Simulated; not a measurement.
# Direct or indirect: SiS2 sheet (P-3m1)

```xyz
3
Lattice="3.3008 0.0000 0.0000 -1.6504 2.8586 0.0000 0.0000 0.0000 17.6500" Properties=species:S:1:pos:R:3 pbc="T T T"
S     1.6504    0.9529   10.1484
S     0.0000    1.9057    7.5016
Si    0.0000    0.0000    8.8250
```

Method: PBE, independent particles, without spin-orbit coupling, line width 0.05 eV (Gaussian). The band structure gives a fundamental gap of 1.40 eV. The spectrum of vertical transitions near the edge:

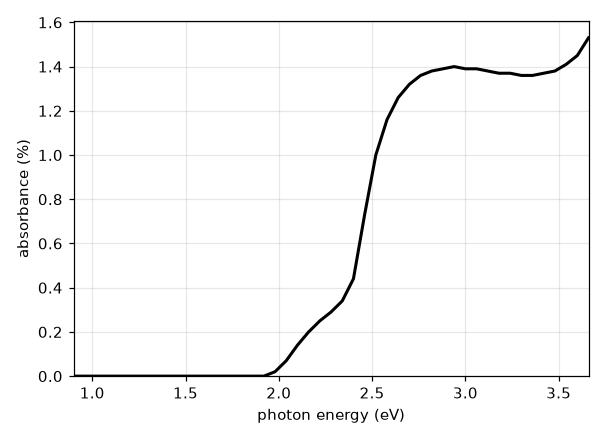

Q: Is the gap direct or indirect, and about where do vertical transitions set in?

A: Indirect, by the band path, whose least direct gap is 1.99 eV. The curves fit this: they stay near zero above 1.40 eV and rise only from about 2.0 eV, though a forbidden direct transition would look alike. Lines are broadened by 0.05 eV, which spreads the edge, and phonons, which would give weak absorption from the fundamental gap up, are left out. Along the first axis the transitions at the gap are weak, so the curve there climbs slowly.

Cells made by substitution are models, which may or may not match a known phase.

Wall times of the underlying runs (PBE, SiS2, 3 atoms, k-mesh 9×9×1, cutoff 420 eV), all on 4 threads of Intel Xeon Platinum 8559C (Emerald Rapids), shared host:

| run | dense mesh | wall time |
| --- | --- | --- |
| cell relaxation | – | 3.5 s |
| SCF and bands | – | 1 s |
| SCF and optical response | 18×18×1 | 5.8 s |

[Logs are printed without paths, hosts, clocks, repeated set-up lines and the standing remarks that a program may print on its own settings, such as how far it seeks lower states.]
